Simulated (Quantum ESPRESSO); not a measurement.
# Structure of Al₂FeO₄

Hercynite (Al₂FeO₄) (space group Fd3̄m, No. 227), a = 8.091 Å. Cell and atoms were relaxed with LDA+U in Quantum ESPRESSO.

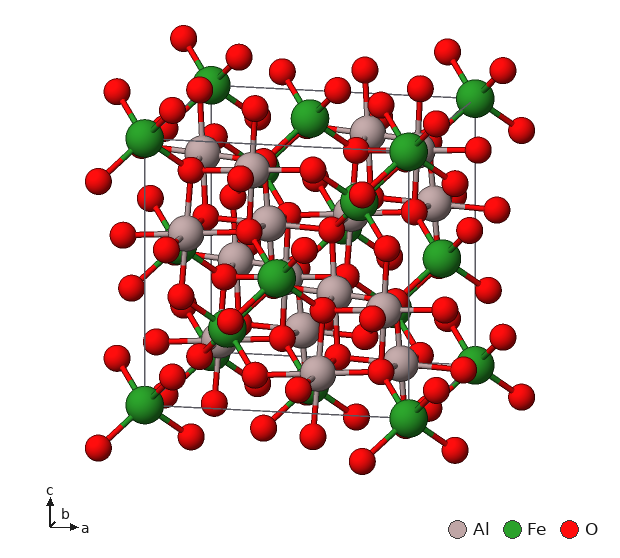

The frame is the conventional cell. Atoms beyond the cell are drawn where they complete the neighbours of those inside.

**By how many O atoms is Al surrounded, and in which shape?** Six O, at the corners of a distorted octahedron, 1.91 Å away.

**By how many O atoms is Fe surrounded, and in which shape?** Four O, at the corners of a regular tetrahedron, 1.97 Å away.

**And seen from O: to which atoms is it bound?** To three Al and one Fe.

Measured cost: 4.6 min on 4 MPI ranks of Arm Neoverse V1, shared host (Quantum ESPRESSO's pw.x, cell relaxation, LDA+U, spin-polarised, Al2FeO4, 14 atoms, k-mesh 4×4×4, cutoff 612.3 eV).

[This study's Quantum ESPRESSO runs used version 7.5.]
